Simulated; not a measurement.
# O vacancy in HfO₂: how the atoms around it move

An O vacancy in HfO₂, a crystal with space group P2₁/c: charge state +2, in a supercell of 95 atoms. The atoms were relaxed with r²SCAN.

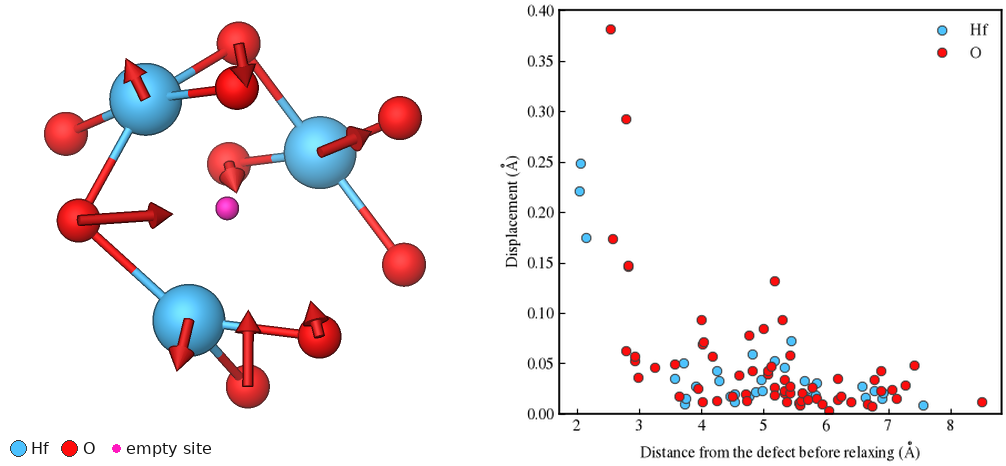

Left: the surroundings of the defect before relaxing, with arrows 4 times as long as the displacements. Right: how far each atom moves.

The nearest neighbours of the empty site are three Hf. Their distance from it grows from 2.08 to 2.29 Å on average. Two O from farther out come as near as that, 2.16–2.41 Å away. The largest displacement is 0.38 Å; beyond 5.1 Å, half the shortest distance between a defect and its periodic image, no atom moves by more than 0.14 Å.

Run time: 11 s on 1 × NVIDIA H100 80GB HBM3 with 10 threads of AMD EPYC 7R13 (Zen 3), shared host (relaxation of atoms, r2SCAN, Hf32O63, 95 atoms, charge +2, k-mesh 1×1×1, cutoff 500 eV).
